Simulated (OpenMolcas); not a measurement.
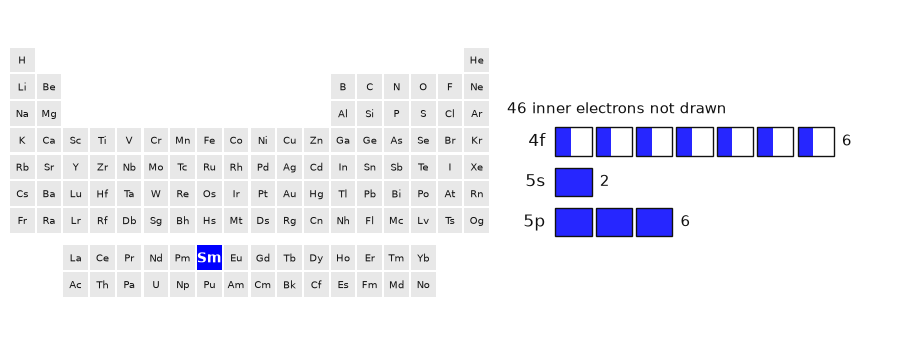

Left, the place of samarium in the periodic table; right, the outer shells of the leading configuration of the lowest level: a box for each of the 2l + 1 orbitals, shaded by the share of the shell that is filled, with the electron count at the right.

Multiconfigurational calculation: Sm²⁺ (part 1 of 2)

System: Sm²⁺, among 7 point charges of −1 e at 2.5 Å, pentagonal bipyramid (D5h), axial distortion 0.99, whose field is part of the energies.
Method: state-averaged CASSCF, active space 6 electrons in the shell 4f, basis ANO-RCC-VDZP, DKH2 scalar Hamiltonian, spin-orbit coupling by RASSI with atomic mean-field integrals (OpenMolcas).

**The program's output (extracts)**
```
--- SEWARD ---
Basis set label: SM.ANO-RCC...7S6P4D2F1G.

      Electronic valence basis set:
      ------------------
      Associated Effective Charge  62.000000 au
      Associated Actual Charge     62.000000 au
      Nuclear Model: Point charge

      Shell  nPrim  nBasis  Cartesian Spherical Contaminant
         s      25       7        X
         p      22       6        X
         d      15       4                 X
         f      11       2                 X
         g       4       1                 X
                  Relativistic Douglas-Kroll-Hess integrals:
                    - DKH order of Hamiltonian: 2
                    - DKH order of Properties : 0
                  Atomic mean-field integrals
--- RASSCF ---
Wave function specifications:
      -----------------------------

      Number of closed shell electrons          54
      Number of electrons in active shells       6
      Max number of holes in RAS1 space          0
      Max nr of electrons in RAS3 space          0
      Number of inactive orbitals               27
      Number of active orbitals                  7
      Number of secondary orbitals              34
      Spin quantum number                      3.0
      State symmetry                             1
Orbital specifications:
      -----------------------

      Symmetry species                           1
                                                 a
      Frozen orbitals                            0
      Inactive orbitals                         27
      Active orbitals                            7
      RAS1 orbitals                              0
      RAS2 orbitals                              7
      RAS3 orbitals                              0
      Secondary orbitals                        34
      Deleted orbitals                           0
      Number of basis functions                 68
      Number of CSFs                             7
      Number of root(s) required                 7
      Iter CI   SX   CI       RASSCF       Energy    max ROT     max BLB   max BLB  Level Ln srch  Step   QN
          iter iter root      energy       change     param      element    value   shift minimum  type update
 Nr of preliminary CI iterations:   1
      Total energies have been shifted. Add               -10000.00 au
        1   1    9    0  -420.84478376    0.00E+00  -2.38E-02   27  42 1  5.81E-02*  0.74   0.00    SX    NO
        2   1    8    0  -420.85036319   -5.58E-03* -1.15E-02   18  42 1  3.45E-02*  0.65   0.00    SX    NO
        3   1    8    0  -420.85177609   -1.41E-03*  7.06E-03   23  52 1  1.73E-02*  0.70   0.00    SX    NO
        4   1    7    0  -420.85224130   -4.65E-04* -3.68E-03   18  42 1  1.05E-02*  0.67   0.00    SX    NO
        5   1    7    0  -420.85238260   -1.41E-04*  1.36E-03   18  42 1 -5.67E-03*  0.69   0.65    QN   YES
        6   1    7    0  -420.85244813   -6.55E-05* -9.53E-04   26  38 1  6.93E-04*  0.68   1.06    QN   YES
        7   1    6    0  -420.85245138   -3.25E-06* -1.36E-03   28  43 1 -4.00E-04*  0.68   2.43    LS   YES
        8   1    6    0  -420.85245311   -1.73E-06*  6.71E-04   27  42 1 -5.24E-04*  0.68   1.00    QN   YES
        9   1    6    0  -420.85245419   -1.08E-06*  5.29E-04   26  38 1 -2.35E-04*  0.68   1.79    LS   YES
       10   1    6    0  -420.85245445   -2.62E-07* -2.69E-04   26  38 1 -3.60E-04*  0.68   1.00    QN   YES
       11   1    6    0  -420.85245470   -2.43E-07* -2.61E-04   26  38 1 -1.78E-04*  0.68   1.97    LS   YES
       12   1    5    0  -420.85245477   -7.81E-08*  1.29E-05   24  35 1  3.55E-05   0.68   1.00    QN   YES
       13   1    4    0  -420.85245477   -1.36E-09   1.06E-05   24  35 1  1.30E-05   0.68   1.52    QN   YES
      Convergence after 13 iterations
       14   1    4    0  -420.85245477   -2.13E-10   1.06E-05   27  39 1  1.15E-06   0.68   1.52    QN   YES
      Natural orbitals and occupation numbers for root  1
      sym 1:  -0.000000   1.000000   1.000000   1.000000   1.000000   1.000000   1.000000
      Natural orbitals and occupation numbers for root  2
      sym 1:   1.000000   1.000000  -0.000000   1.000000   1.000000   1.000000   1.000000
      Natural orbitals and occupation numbers for root  3
      sym 1:   1.000000   1.000000   1.000000  -0.000000   1.000000   1.000000   1.000000
::    RASSCF root number  1 Total energy: -10420.85384942
::    RASSCF root number  2 Total energy: -10420.85384942
::    RASSCF root number  3 Total energy: -10420.85247605
::    RASSCF root number  4 Total energy: -10420.85195886
::    RASSCF root number  5 Total energy: -10420.85195886
::    RASSCF root number  6 Total energy: -10420.85154540
::    RASSCF root number  7 Total energy: -10420.85154540
--- RASSCF ---
Wave function specifications:
      -----------------------------

      Number of closed shell electrons          54
      Number of electrons in active shells       6
      Max number of holes in RAS1 space          0
      Max nr of electrons in RAS3 space          0
      Number of inactive orbitals               27
      Number of active orbitals                  7
      Number of secondary orbitals              34
      Spin quantum number                      2.0
      State symmetry                             1
Orbital specifications:
      -----------------------

      Symmetry species                           1
                                                 a
      Frozen orbitals                            0
      Inactive orbitals                         27
      Active orbitals                            7
      RAS1 orbitals                              0
      RAS2 orbitals                              7
      RAS3 orbitals                              0
      Secondary orbitals                        34
      Deleted orbitals                           0
      Number of basis functions                 68
      Number of CSFs                           140
      Number of root(s) required               140
      Iter CI   SX   CI       RASSCF       Energy    max ROT     max BLB   max BLB  Level Ln srch  Step   QN
          iter iter root      energy       change     param      element    value   shift minimum  type update
 Nr of preliminary CI iterations:   1
        1   1    0    0-10420.65227605    0.00E+00   0.00E+00   33  58 1 -1.80E-02*  0.00   0.00    SX    NO
      Natural orbitals and occupation numbers for root  1
      sym 1:   0.767174   0.767036   0.834520   0.920121   0.904390   0.902372   0.904387
      Natural orbitals and occupation numbers for root  2
      sym 1:   0.767036   0.902372   0.904387   0.920121   0.904391   0.834520   0.767174
      Natural orbitals and occupation numbers for root  3
      sym 1:   0.888160   0.906480   0.784096   0.762466   0.821076   0.914085   0.923637
::    RASSCF root number  1 Total energy: -10420.75393759
::    RASSCF root number  2 Total energy: -10420.75393759
::    RASSCF root number  3 Total energy: -10420.75391226
::    RASSCF root number  4 Total energy: -10420.75391226
::    RASSCF root number  5 Total energy: -10420.75337668
::    RASSCF root number  6 Total energy: -10420.74020227
::    RASSCF root number  7 Total energy: -10420.74019718
::    RASSCF root number  8 Total energy: -10420.74012252
::    RASSCF root number  9 Total energy: -10420.74012252
::    RASSCF root number 10 Total energy: -10420.73992852
::    RASSCF root number 11 Total energy: -10420.73992852
::    RASSCF root number 12 Total energy: -10420.73949923
::    RASSCF root number 13 Total energy: -10420.73949923
::    RASSCF root number 14 Total energy: -10420.73947231
::    RASSCF root number 15 Total energy: -10420.73947231
::    RASSCF root number 16 Total energy: -10420.73907454
::    RASSCF root number 17 Total energy: -10420.73907454
::    RASSCF root number 18 Total energy: -10420.73877218
::    RASSCF root number 19 Total energy: -10420.73877218
::    RASSCF root number 20 Total energy: -10420.73866325
::    RASSCF root number 21 Total energy: -10420.73799454
::    RASSCF root number 22 Total energy: -10420.73799454
::    RASSCF root number 23 Total energy: -10420.73501543
::    RASSCF root number 24 Total energy: -10420.73501543
::    RASSCF root number 25 Total energy: -10420.73422781
::    RASSCF root number 26 Total energy: -10420.73410517
::    RASSCF root number 27 Total energy: -10420.73410517
::    RASSCF root number 28 Total energy: -10420.73388366
::    RASSCF root number 29 Total energy: -10420.73388366
::    RASSCF root number 30 Total energy: -10420.73384025
--- RASSCF ---
Wave function specifications:
      -----------------------------

      Number of closed shell electrons          54
      Number of electrons in active shells       6
      Max number of holes in RAS1 space          0
      Max nr of electrons in RAS3 space          0
      Number of inactive orbitals               27
      Number of active orbitals                  7
      Number of secondary orbitals              34
      Spin quantum number                      1.0
      State symmetry                             1
Orbital specifications:
      -----------------------

      Symmetry species                           1
                                                 a
      Frozen orbitals                            0
      Inactive orbitals                         27
      Active orbitals                            7
      RAS1 orbitals                              0
      RAS2 orbitals                              7
      RAS3 orbitals                              0
      Secondary orbitals                        34
      Deleted orbitals                           0
      Number of basis functions                 68
      Number of CSFs                           588
      Number of root(s) required               162
      Iter CI   SX   CI       RASSCF       Energy    max ROT     max BLB   max BLB  Level Ln srch  Step   QN
          iter iter root      energy       change     param      element    value   shift minimum  type update
 Nr of preliminary CI iterations:   1
        1   1    0    0-10420.64599246    0.00E+00   0.00E+00   33  58 1 -1.95E-02*  0.00   0.00    SX    NO
      Natural orbitals and occupation numbers for root  1
      sym 1:   0.866244   0.848212   0.848212   0.850273   0.860408   0.866244   0.860408
      Natural orbitals and occupation numbers for root  2
      sym 1:   0.866972   0.843528   0.868636   0.844295   0.864340   0.868723   0.843506
      Natural orbitals and occupation numbers for root  3
      sym 1:   0.866972   0.843506   0.843528   0.844295   0.868636   0.868723   0.864340
::    RASSCF root number  1 Total energy: -10420.67039844
::    RASSCF root number  2 Total energy: -10420.67036279
::    RASSCF root number  3 Total energy: -10420.67036279
::    RASSCF root number  4 Total energy: -10420.66585631
::    RASSCF root number  5 Total energy: -10420.66582420
::    RASSCF root number  6 Total energy: -10420.66582419
::    RASSCF root number  7 Total energy: -10420.66573084
::    RASSCF root number  8 Total energy: -10420.66573084
::    RASSCF root number  9 Total energy: -10420.66558584
::    RASSCF root number 10 Total energy: -10420.66558584
::    RASSCF root number 11 Total energy: -10420.66540741
::    RASSCF root number 12 Total energy: -10420.66540741
::    RASSCF root number 13 Total energy: -10420.66522463
::    RASSCF root number 14 Total energy: -10420.66522305
::    RASSCF root number 15 Total energy: -10420.66506655
::    RASSCF root number 16 Total energy: -10420.66506655
::    RASSCF root number 17 Total energy: -10420.66494564
::    RASSCF root number 18 Total energy: -10420.66494564
::    RASSCF root number 19 Total energy: -10420.66483475
::    RASSCF root number 20 Total energy: -10420.66483475
::    RASSCF root number 21 Total energy: -10420.66471522
::    RASSCF root number 22 Total energy: -10420.66471522
::    RASSCF root number 23 Total energy: -10420.66469205
::    RASSCF root number 24 Total energy: -10420.66469205
::    RASSCF root number 25 Total energy: -10420.66464203
::    RASSCF root number 26 Total energy: -10420.66464202
::    RASSCF root number 27 Total energy: -10420.66175415
::    RASSCF root number 28 Total energy: -10420.66175415
::    RASSCF root number 29 Total energy: -10420.66169227
::    RASSCF root number 30 Total energy: -10420.66168911
--- RASSCF ---
Wave function specifications:
      -----------------------------

      Number of closed shell electrons          54
      Number of electrons in active shells       6
      Max number of holes in RAS1 space          0
      Max nr of electrons in RAS3 space          0
      Number of inactive orbitals               27
      Number of active orbitals                  7
      Number of secondary orbitals              34
      Spin quantum number                      0.0
      State symmetry                             1
Orbital specifications:
      -----------------------

      Symmetry species                           1
                                                 a
      Frozen orbitals                            0
      Inactive orbitals                         27
      Active orbitals                            7
      RAS1 orbitals                              0
      RAS2 orbitals                              7
      RAS3 orbitals                              0
      Secondary orbitals                        34
      Deleted orbitals                           0
      Number of basis functions                 68
      Number of CSFs                           490
      Number of root(s) required               162
      Iter CI   SX   CI       RASSCF       Energy    max ROT     max BLB   max BLB  Level Ln srch  Step   QN
          iter iter root      energy       change     param      element    value   shift minimum  type update
 Nr of preliminary CI iterations:   1
        1   1    0    0-10420.59884211    0.00E+00   0.00E+00   33  58 1 -2.37E-02*  0.00   0.00    SX    NO
      Natural orbitals and occupation numbers for root  1
      sym 1:   0.864155   0.849571   0.849571   0.847303   0.862622   0.864155   0.862622
      Natural orbitals and occupation numbers for root  2
      sym 1:   0.627236   1.109919   0.627236   1.132156   0.696772   1.109919   0.696763
      Natural orbitals and occupation numbers for root  3
      sym 1:   0.549746   1.089179   0.418751   1.184748   0.982717   1.001465   0.773394
::    RASSCF root number  1 Total energy: -10420.63263433
::    RASSCF root number  2 Total energy: -10420.62937503
::    RASSCF root number  3 Total energy: -10420.62934465
::    RASSCF root number  4 Total energy: -10420.62934465
::    RASSCF root number  5 Total energy: -10420.62925405
::    RASSCF root number  6 Total energy: -10420.62925405
::    RASSCF root number  7 Total energy: -10420.62910531
::    RASSCF root number  8 Total energy: -10420.62910531
::    RASSCF root number  9 Total energy: -10420.62890341
::    RASSCF root number 10 Total energy: -10420.62890341
::    RASSCF root number 11 Total energy: -10420.62866144
::    RASSCF root number 12 Total energy: -10420.62865466
::    RASSCF root number 13 Total energy: -10420.62845377
::    RASSCF root number 14 Total energy: -10420.62845377
::    RASSCF root number 15 Total energy: -10420.62838611
::    RASSCF root number 16 Total energy: -10420.62838611
::    RASSCF root number 17 Total energy: -10420.62811342
::    RASSCF root number 18 Total energy: -10420.62811342
::    RASSCF root number 19 Total energy: -10420.62791637
::    RASSCF root number 20 Total energy: -10420.62791637
::    RASSCF root number 21 Total energy: -10420.62787552
::    RASSCF root number 22 Total energy: -10420.62787552
::    RASSCF root number 23 Total energy: -10420.62771899
::    RASSCF root number 24 Total energy: -10420.62771899
::    RASSCF root number 25 Total energy: -10420.62770583
::    RASSCF root number 26 Total energy: -10420.62770582
::    RASSCF root number 27 Total energy: -10420.62353536
::    RASSCF root number 28 Total energy: -10420.62353536
::    RASSCF root number 29 Total energy: -10420.62350612
::    RASSCF root number 30 Total energy: -10420.62350612
```

(Continued in part 2.) Outcome of the run: converged.

Timing: the OpenMolcas run behind this took 99 s (wall time) on one thread of Intel Xeon Platinum 8559C (Emerald Rapids). Launch command: `OMP_NUM_THREADS=1 MOLCAS_MEM=2252 MOLCAS_PROJECT=a pymolcas a.inp > a.log`. The host was shared, so the time is rough.
